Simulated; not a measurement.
Single-point calculation of TiRu

System: TiRu (Pm-3m, 2 atoms in the cell).
Method: DFT, PBEsol, plane waves, PAW, Ueff = 4 eV on Ti d, no spin polarisation.

The structure derives from an entry of the Crystallography Open Database.

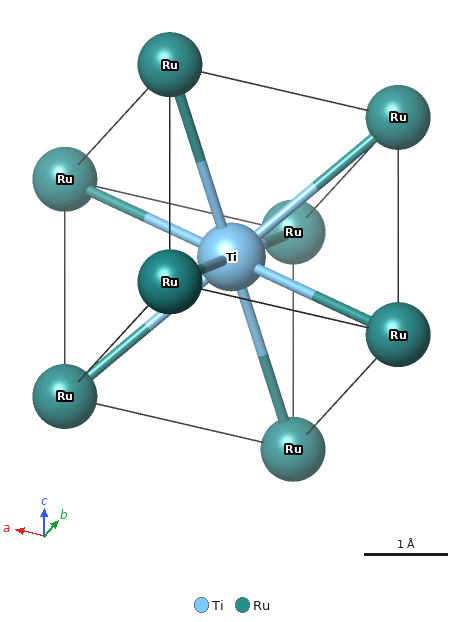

Figure 1. The structure (ball-and-stick view of the cell of the calculation, seen at an oblique angle). Near neighbours in the crystal (not all of them lie inside the picture): Ti has 8 Ru at 2.64 Å; Ru has 8 Ti at 2.64 Å.

Input:
```yaml
crystal:
  lattice:
    - [3.0459630421, 0.0, 0.0]
    - [0.0, 3.0459630421, 0.0]
    - [0.0, 0.0, 3.0459630421]
  atoms:
    - { symbol: Ti, position: [0.5, 0.5, 0.5] }
    - { symbol: Ru, position: [0.0, 0.0, 0.0] }
kpoints:
  mp_grid: { grid: [14, 14, 14] }
scf:
  occupations: { method: fermi_dirac, width: 0.08 }
  mixing: { algorithm: broyden, beta: 0.1, ndim: 4 }
hamiltonian:
  xc: pbesol
  pseudopotentials: { kind: paw }
  hubbard: { sites: [{ species: Ti, l: d, u_eff: 4.0 }], double_counting: fll }
output:
  forces: true
  stress: true
  eigenvalues: true
  eigenstates:
    nscf_kmesh: { grid: [20, 20, 20] }
    de_dk: true
    e_range: [-14, 14]
  optics:
    e_range: [0, 25]
    de: 0.2
    sigma: 0.2
    bands: { spectra_wanted_up_to: 25 }
    nscf_kmesh: { grid: [20, 20, 20] }
    drude_damping: 0.03
checkpoint:
  write: ck
  write_wavefunctions: false
```

Run on 1 thread of Arm Neoverse V2, 112 GiB of memory available, shared host.

Launched with:
```bash
dft run input.yaml --threads 1 --pin off --max-ram 3072MiB --backend cpu --events-out ev --progress --plain --runs-dir out
```

Log:
```
Ti: projections on atomic orbitals take those of the free atom [Ne] 3s2 3p6 3d2 4s2, of charge +0.00 (hamiltonian.pseudopotentials.projection_atoms); the dataset's partial waves leave at most 4.1e-7 of an orbital's norm unspanned inside its sphere
Ru: projections on atomic orbitals take those of the free atom [Ar 3d10] 4s2 4p6 4d7 5s1, of charge +0.00 (hamiltonian.pseudopotentials.projection_atoms); the dataset's partial waves leave at most 8.1e-6 of an orbital's norm unspanned inside its sphere
Engine: dft, aarch64-unknown-linux-gnu
Pseudopotentials: kind: paw
Pseudopotential: Ti, paw, valence charge 12, recommended cutoff 420 eV (normal), Ti.paw
Pseudopotential: Ru, paw, valence charge 16, recommended cutoff 420 eV (normal), Ru.paw
Functional definition: PBEsol
  exchange = pbesol_x
  correlation = pbesol_c
Crystal: 2 atoms, lattice volume = 28.260 Å³
Basis set: ecut = 420 eV, 515 PW (Γ), exchange–correlation on 48×48×48 points (8 copies of the dense FFT grid, shifted against one another)
Bands: 18, of which v1, the nominal top of the filled ones, is band 14 counted from 1 (13 counted from 0)
Symmetry: 48 space group operations
Space group: Pm-3m (ITA 221), of the structure as read, at distance tolerance 3.0e-5 Å
k-points: 120 of 2744
Non-local potential: Ti, projectors of the file, l = 0: 3, l = 1: 2, l = 2: 3, l = 3: 1
Non-local potential: Ru, projectors of the file, l = 0: 3, l = 1: 2, l = 2: 2, l = 3: 1
PAW form: soft (Blöchl's): semilocal exchange-correlation on the pseudo side does not see the compensation charge
PAW frozen core: Ti, regenerated for the run's functional, and the local potential with it (the file was generated under x = pbe(κ = 0.804, μ = 0.2195149727645171), c = pbe(β = 0.06672455060314922))
PAW frozen core: Ru, regenerated for the run's functional, and the local potential with it (the file was generated under x = pbe(κ = 0.804, μ = 0.2195149727645171), c = pbe(β = 0.06672455060314922))
PAW one-centre angular grid: Ti, 590 points (default); XC on 64 Gauss nodes
PAW one-centre angular grid: Ru, 590 points (default); XC on 64 Gauss nodes
Initial density: superposition of atomic densities (chi_scale 0.1, normalization cell, long waves kept (reshape's long-wave potential 0.00 eV rms))
Initial wavefunctions: pseudopotential atomic-orbital guess
Functional: x = pbesol(κ = 0.804, μ = 0.12345679012345678), c = pbesol(β = 0.046)
SCF iter   1: F=—  HF=-8290.479937 eV  |F-HF|=—  |Δ(HF+E_count)|=         —  Δρ=2.15e-1  dr2=1.92e1  ethr=3.10e-3  ⟨swp⟩=4.7  Hψ=8502  notcnv=0
preconditioner: auto → Kerker (q_TF=auto, 2.724 Å⁻¹)  [metal: Δε(μ)=0.012 eV  Ē_g=4.666 eV  σ=0.080 eV  W_gap=0.04  n_scr=6 (ndim 4)  ℏωp=24.2 eV  f_vac=0.000  D(μ)=0.77/eV (n_scr^D=6)]
SCF iter   2: F=—  HF=-8289.421541 eV  |F-HF|=—  |Δ(HF+E_count)|=    1.06e0  Δρ=1.58e-1  dr2=9.50e0  ethr=3.10e-3  ⟨swp⟩=2.0  Hψ=3582  notcnv=0  κ⁻¹=1.0e0(r=1)
SCF iter   3: F=—  HF=-8288.229256 eV  |F-HF|=—  |Δ(HF+E_count)|=    1.19e0  Δρ=6.70e-2  dr2=1.06e0  ethr=3.10e-3  ⟨swp⟩=2.6  Hψ=4399  notcnv=0  defer=1  κ⁻¹=2.6e-3(r=2)
SCF iter   4: F=—  HF=-8288.008896 eV  |F-HF|=—  |Δ(HF+E_count)|=   2.20e-1  Δρ=4.42e-2  dr2=6.77e-1  ethr=3.10e-3  ⟨swp⟩=2.1  Hψ=4008  notcnv=0  κ⁻¹=3.7e-5(r=3)
SCF iter   5: F=—  HF=-8287.972526 eV  |F-HF|=—  |Δ(HF+E_count)|=   3.64e-2  Δρ=2.74e-2  dr2=2.23e-1  ethr=2.42e-3  ⟨swp⟩=2.4  Hψ=4001  notcnv=0  κ⁻¹=6.1e-6(r=4)
SCF iter   6: F=—  HF=-8287.955461 eV  |F-HF|=—  |Δ(HF+E_count)|=   1.71e-2  Δρ=1.72e-2  dr2=9.84e-2  ethr=7.95e-4  ⟨swp⟩=2.5  Hψ=3509  notcnv=0  κ⁻¹=8.4e-5(r=4)
SCF iter   7: F=—  HF=-8287.949976 eV  |F-HF|=—  |Δ(HF+E_count)|=   5.49e-3  Δρ=4.69e-3  dr2=8.01e-3  ethr=3.52e-4  ⟨swp⟩=2.2  Hψ=3393  notcnv=0  κ⁻¹=4.1e-6(r=4)
SCF iter   8: F=—  HF=-8287.949614 eV  |F-HF|=—  |Δ(HF+E_count)|=   3.62e-4  Δρ=2.38e-3  dr2=1.44e-3  ethr=2.86e-5  ⟨swp⟩=1.9  Hψ=2821  notcnv=0  κ⁻¹=7.6e-7(r=4)
SCF iter   9: F=—  HF=-8287.949873 eV  |F-HF|=—  |Δ(HF+E_count)|=   2.60e-4  Δρ=1.45e-3  dr2=6.18e-4  ethr=5.15e-6  ⟨swp⟩=1.0  Hψ=2161  notcnv=0  κ⁻¹=2.7e-5(r=4)
SCF iter  10: F=—  HF=-8287.949863 eV  |F-HF|=—  |Δ(HF+E_count)|=   1.06e-5  Δρ=2.63e-4  dr2=1.13e-5  ethr=2.21e-6  ⟨swp⟩=2.0  Hψ=3651  notcnv=0  κ⁻¹=7.0e-5(r=4)
SCF iter  11: F=—  HF=-8287.949871 eV  |F-HF|=—  |Δ(HF+E_count)|=   7.98e-6  Δρ=2.16e-4  dr2=4.67e-6  ethr=4.03e-8  ⟨swp⟩=1.0  Hψ=2165  notcnv=0  κ⁻¹=4.7e-5(r=4)
SCF iter  12: F=—  HF=-8287.949900 eV  |F-HF|=—  |Δ(HF+E_count)|=   2.96e-5  Δρ=1.77e-4  dr2=3.56e-6  ethr=1.67e-8  ⟨swp⟩=2.0  Hψ=3813  notcnv=0  κ⁻¹=1.5e-4(r=4)
SCF iter  13: F=—  HF=-8287.949902 eV  |F-HF|=—  |Δ(HF+E_count)|=   1.39e-6  Δρ=1.55e-4  dr2=2.82e-6  ethr=1.27e-8  ⟨swp⟩=1.0  Hψ=2160  notcnv=0  κ⁻¹=3.0e-5(r=4)
SCF iter  14: F=—  HF=-8287.949902 eV  |F-HF|=—  |Δ(HF+E_count)|=   5.12e-7  Δρ=2.40e-5  dr2=9.07e-8  ethr=1.01e-8  ⟨swp⟩=3.0  Hψ=3882  notcnv=0  κ⁻¹=7.7e-5(r=4)
SCF iter  15: F=—  HF=-8287.949902 eV  |F-HF|=—  |Δ(HF+E_count)|=   2.28e-9  Δρ=2.20e-5  dr2=7.63e-8  ethr=3.24e-10  ⟨swp⟩=1.8  Hψ=2259  notcnv=0  κ⁻¹=1.6e-4(r=4)
SCF iter  16: F=—  HF=-8287.949902 eV  |F-HF|=—  |Δ(HF+E_count)|=   1.35e-8  Δρ=2.13e-5  dr2=5.69e-8  ethr=2.73e-10  ⟨swp⟩=2.0  Hψ=3263  notcnv=0  κ⁻¹=3.6e-5(r=4)
SCF iter  17: F=—  HF=-8287.949902 eV  |F-HF|=—  |Δ(HF+E_count)|=   8.34e-9  Δρ=1.66e-5  dr2=3.66e-8  ethr=2.03e-10  ⟨swp⟩=1.3  Hψ=2266  notcnv=0  κ⁻¹=4.6e-4(r=4)
SCF iter  18: F=—  HF=-8287.949902 eV  |F-HF|=—  |Δ(HF+E_count)|=   2.37e-8  Δρ=1.21e-5  dr2=1.97e-8  ethr=1.31e-10  ⟨swp⟩=2.3  Hψ=2709  notcnv=0  κ⁻¹=1.5e-2(r=4)
SCF iter  19: F=—  HF=-8287.949902 eV  |F-HF|=—  |Δ(HF+E_count)|=   2.13e-8  Δρ=8.63e-6  dr2=9.69e-9  ethr=7.04e-11  ⟨swp⟩=2.0  Hψ=2863  notcnv=0  κ⁻¹=1.8e-2(r=4)
SCF iter  20: F=—  HF=-8287.949902 eV  |F-HF|=—  |Δ(HF+E_count)|=   2.06e-9  Δρ=7.90e-6  dr2=8.17e-9  ethr=3.46e-11  ⟨swp⟩=1.0  Hψ=2161  notcnv=0  κ⁻¹=3.2e-3(r=4)
SCF iter  21: F=—  HF=-8287.949902 eV  |F-HF|=—  |Δ(HF+E_count)|=   1.23e-9  Δρ=1.59e-6  dr2=2.17e-10  ethr=2.92e-11  ⟨swp⟩=2.4  Hψ=3815  notcnv=0  κ⁻¹=3.2e-3(r=4)
SCF iter  22: F=—  HF=-8287.949902 eV  |F-HF|=—  |Δ(HF+E_count)|=  3.64e-12  Δρ=1.46e-6  dr2=1.52e-10  ethr=1.00e-12  ⟨swp⟩=1.0  Hψ=2160  notcnv=0  κ⁻¹=8.9e-4(r=4)
SCF iter  23: F=—  HF=-8287.949902 eV  |F-HF|=—  |Δ(HF+E_count)|=  1.20e-10  Δρ=1.23e-6  dr2=1.17e-10  ethr=1.00e-12  ⟨swp⟩=1.0  Hψ=2160  notcnv=0  κ⁻¹=2.9e-4(r=4)
SCF iter  24: F=—  HF=-8287.949902 eV  |F-HF|=—  |Δ(HF+E_count)|=  1.75e-10  Δρ=8.56e-7  dr2=8.40e-11  ethr=1.00e-12  ⟨swp⟩=2.0  Hψ=2306  notcnv=0  κ⁻¹=2.0e-5(r=4)
SCF iter  25: F=—  HF=-8287.949902 eV  |F-HF|=—  |Δ(HF+E_count)|=  5.46e-12  Δρ=5.24e-7  dr2=3.54e-11  ethr=1.00e-12  ⟨swp⟩=2.3  Hψ=3180  notcnv=0  κ⁻¹=1.9e-2(r=4)
SCF iter  26: F=—  HF=-8287.949902 eV  |F-HF|=—  |Δ(HF+E_count)|=  1.82e-12  Δρ=4.24e-7  dr2=2.24e-11  ethr=1.00e-12  ⟨swp⟩=1.0  Hψ=2160  notcnv=0  κ⁻¹=1.3e-2(r=4)
SCF iter  27: F=-8287.949902 eV  HF=-8287.949902 eV  |F-HF|=1.82e-12  |Δ(HF+E_count)|=  1.46e-11  Δρ=1.26e-7  dr2=1.48e-12  ethr=1.00e-12  ⟨swp⟩=4.0  Hψ=9168  notcnv=0
the search or the solves at the SCF's close seem to have found levels that the self-consistency loop had missed (the run counts 3). By its estimate they hold 5.26e-12 electrons. The energies and the density leave them out; if the run goes on with those levels, later outputs use occupations computed again with them
SCF 1 converged in 27 iterations: F = -8287.949902 eV  dr2 = 1.48e-12
  greatest PAW one-centre occupation: 0.999 electrons in one spin orbital (limit 2), on the Ti atom at site 0 (counted from 0), in its partial waves of l = 0
```

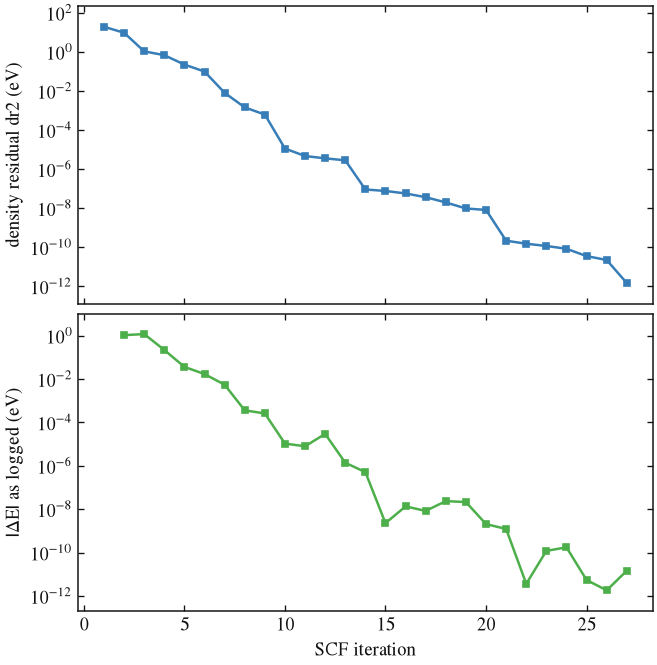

Figure 2. Convergence of the self-consistent field: density residual dr2 and size of the energy change against the SCF iteration. The residual falls at every step.

```
NSCF: frozen V_eff on 286 k-points
Optics k sum: 0 of 286 k-points
Optics k sum: 15 of 286 k-points
Optics k sum: 29 of 286 k-points
Optics k sum: 43 of 286 k-points
Optics k sum: 58 of 286 k-points
Optics k sum: 72 of 286 k-points
Optics k sum: 86 of 286 k-points
Optics k sum: 101 of 286 k-points
Optics k sum: 115 of 286 k-points
Optics k sum: 129 of 286 k-points
Optics k sum: 143 of 286 k-points
Optics k sum: 158 of 286 k-points
Optics k sum: 172 of 286 k-points
Optics k sum: 186 of 286 k-points
Optics k sum: 201 of 286 k-points
Optics k sum: 215 of 286 k-points
Optics k sum: 229 of 286 k-points
Optics k sum: 244 of 286 k-points
Optics k sum: 258 of 286 k-points
Optics k sum: 272 of 286 k-points
Optics k sum: 286 of 286 k-points
Optics k sum: 0 of 286 k-points
Optics k sum: 15 of 286 k-points
Optics k sum: 29 of 286 k-points
Optics k sum: 43 of 286 k-points
Optics k sum: 58 of 286 k-points
Optics k sum: 72 of 286 k-points
Optics k sum: 86 of 286 k-points
Optics k sum: 101 of 286 k-points
Optics k sum: 115 of 286 k-points
Optics k sum: 129 of 286 k-points
Optics k sum: 143 of 286 k-points
Optics k sum: 158 of 286 k-points
Optics k sum: 172 of 286 k-points
Optics k sum: 186 of 286 k-points
Optics k sum: 201 of 286 k-points
Optics k sum: 215 of 286 k-points
Optics k sum: 229 of 286 k-points
Optics k sum: 244 of 286 k-points
Optics k sum: 258 of 286 k-points
Optics k sum: 272 of 286 k-points
Optics k sum: 286 of 286 k-points
NSCF: frozen V_eff on 286 k-points
output.optics: what the bands over the 41 summed would add to eps1, eps2 and the energy-loss function is held between a lower and an upper bound (6 Lanczos steps). eps1, eps2 and their loss function (loss_summed_bands) are given on every row as the summed bands alone make them. Along an axis, on a row where the two bounds hold the loss function to about 1 % of the greater of itself and 0.5 % of |1/eps|, its cell (loss_completed) is given, with the completed eps1 and eps2 that it is formed of (a cell that is left empty reads nan in the table and null in the record). The two bounds hold it so along every axis on all 125 rows up to 25.000 eV. The run works to bound the rows up to 25.000 eV and no higher ones: a peak of the loss function over that energy may be left empty with no warning. To have the run work for it, set output.optics.bands.spectra_wanted_up_to to a higher energy. perfect_screening_sum, loss_f_sum_n_eff and, beside carriers, perfect_screening_limit are those of loss_summed_bands: over the bounded function the two sums would run over rows that are not all bounded, and lack what the bands left out lay past the top of the energy grid. Bounded is said of the bands left out alone, which are those that the basis at basis.ecutwfc holds: it says nothing of that cutoff, of the k-point mesh, of what the sum inside its cells errs by (eps2_relative_error), of the factors of all_electron_strengths, nor of how far the SCF is converged. The bands left out are taken at the k-points, and what their mean over the points' cells stands off that by is in neither bound: the run's estimate of it, which the test of a row counts in, is 0.02 % of |eps| at the most among the values given; where the mean stood off by over 0.5 % the points' spread read 0.1 to 3 times that
SCF converged after 27 iterations
Stability not checked: this state was not tested for a lower state beside it, because the mixer in use, unlike msr1, does not test its closes by its own steps (another_mixer; see scf.mixing.algorithm and scf.lower_state_search)
Free energy (F): -8287.949902 eV
Harris-Foulkes:  -8287.949902 eV  (|F-HF|=1.82e-12)
Internal energy: -8287.941482 eV  (E = F + TS)
E sigma→0 (E₀):  -8287.945692 eV
Entropy (-TS):   -0.008421 eV (-4.210 meV/atom)
Fermi energy:    20.122470 eV
--- Per-component energies (eV) ---
  E_band       = -198.121910
  E_kinetic    = 789.917695
  E_local      = -2040.228712  (includes V_loc(G=0)·N_el)
  E_nonlocal   = 351.573495
  E_hartree    = 726.355082
  E_xc         = -288.346493
  E_vxc        = -363.055388  (∫ρ·V_xc dr)
  E_hubbard    = 3.862465  (on-site DFT+U / exact-exchange correction)
  E_vhub       = 2.351434  (the Hubbard potential's part of the band-sum identity)
  E_paw        = -4420.935916  (= ΣΔE_a)
  E_vpaw       = -391.390524  (= ΣTr[D̂ρ^β])
  E_aug_tail   = -0.000067  (compensation charges beyond the density's cutoff)
  E_ewald      = -3410.531712
  E_core_change = 0.392680  (= ΣΔE_core)
  E_smearing   = -0.008421  (= −TS)
  E_closure    = 0.000000  (closes the sum)
  Σ components = -8287.949902   (vs F -8287.949902, Δ=0.00e0)
--- Forces (eV/Å), atoms counted from 1 ---
  atom   1  Ti     0.00000000    -0.00000000     0.00000000
  atom   2  Ru    -0.00000000    -0.00000000    -0.00000000
  max |Σ_I F_I| component: 3.94e-29 eV/Å
--- Stress (GPa, compression-positive) ---
        5.399282       0.000000       0.000000
        0.000000       5.399282       0.000000
        0.000000       0.000000       5.399282
  P = ⅓ Tr σ = 5.3993 GPa (53.993 kbar)
--- Band table (eV; the first three rows and the last of 120) ---
  k-point 0: bands = ["-52.6044", "-37.8808", "-22.5925", "-22.5925", "-22.5925", "-14.0773", "-14.0773", "-14.0773", "12.3260", "14.9704", "14.9704", "18.4016", "18.4016", "18.4016", "21.7899", "21.7899", "23.1954", "23.1954"]
  k-point 1: bands = ["-52.6037", "-37.8800", "-22.5997", "-22.5912", "-22.5912", "-14.0904", "-14.0776", "-14.0776", "12.4344", "15.0193", "15.0510", "18.3826", "18.3826", "18.4374", "21.6929", "21.8265", "23.0003", "23.0003"]
  k-point 2: bands = ["-52.6019", "-37.8773", "-22.6198", "-22.5873", "-22.5873", "-14.1272", "-14.0785", "-14.0785", "12.7513", "15.1630", "15.2816", "18.3317", "18.3317", "18.5421", "21.4162", "21.9282", "22.5236", "22.5236"]
  k-point 119: bands = ["-52.5666", "-37.8124", "-22.7071", "-22.7071", "-22.7071", "-14.2960", "-14.2960", "-14.2960", "16.2877", "16.2877", "16.2877", "18.5888", "18.5888", "18.5888", "20.5635", "20.5635", "23.2682", "23.2682"]
Occupation matrices written to [file]
--- Fermi surface from the table of eigenstates, both spin states counted (twice the sheets' area in a run without spin) ---
  How far the three rows differ hints at the mesh's error and does not bound it.
  reading                E - E_F (eV)   area (Å⁻²)  resistivity times mean free path along x, y, z (Ω·m²), under one mean free path over the surface
  by tetrahedra               -0.0167       13.842  2.2086e-15  2.2086e-15  2.2086e-15
  by the states' slopes       -0.0007       14.543  2.1021e-15  2.1021e-15  2.1021e-15
  on every second point       -0.0348       10.570  2.8924e-15  2.8924e-15  2.8924e-15
```

Summary:

| quantity | value |
| --- | --- |
| outcome | converged |
| space group (tolerance 0.01 Å) | Pm-3m (221) |
| electrons treated | 28 |
| free energy | −8287.9499 eV |
| Fermi energy | 20.122 eV |
| pressure | 5.40 GPa |
| largest force (length of the vector) | under 0.001 eV/Å |
| wall time | 2.1 min |
| peak memory | 1.3 GiB |

Remarks:

Settings chosen away from the usual ones: scf.mixing.algorithm = "broyden", scf.mixing.beta = 0.1, scf.mixing.ndim = 4, hamiltonian.hubbard = {"sites": [{"species": "Ti", "l": "d", "u_eff": 4.0}], "double_counting": "fll"}. Notes on the run: the optical spectrum is taken on partly filled bands. The cell is under a pressure of 5.4 GPa at this level, so it is not at its equilibrium volume.
